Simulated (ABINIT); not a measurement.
# Neighbours in KMgF₃, shell by shell

KMgF₃, cubic, space group Pm3̄m (No. 221), a = 3.916 Å. Cell and atoms were relaxed with LDA in ABINIT.

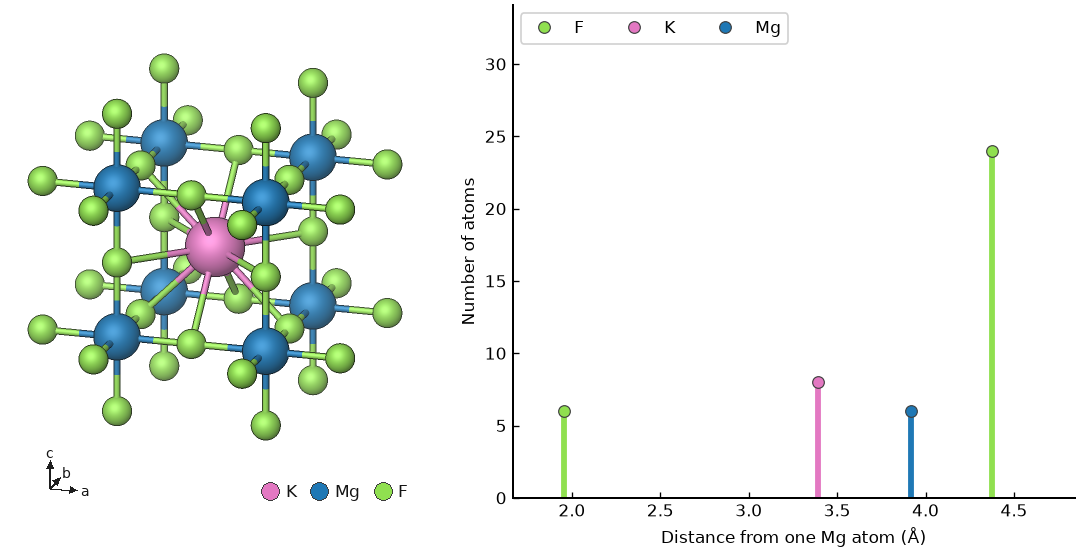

Counting outward from one Mg, the atoms come in shells: 6 F at 1.96 Å, 8 K at 3.39 Å, 6 Mg at 3.92 Å and 24 F at 4.38 Å. These are the distances at which a pair distribution function of the crystal peaks. The nearest other Mg atoms lie 3.92 Å away, 2.00 times as far as the first shell.

| distance (Å) | element | atoms |
| --- | --- | --- |
| 1.958 | F | 6 |
| 3.392 | K | 8 |
| 3.916 | Mg | 6 |
| 4.379 | F | 24 |

Run time: 2.1 min on 4 MPI ranks of Arm Neoverse N1, shared host (ABINIT, relax cell and atoms, LDA, KMgF3, 5 atoms, k-mesh 6×6×6, cutoff 544.2 eV).
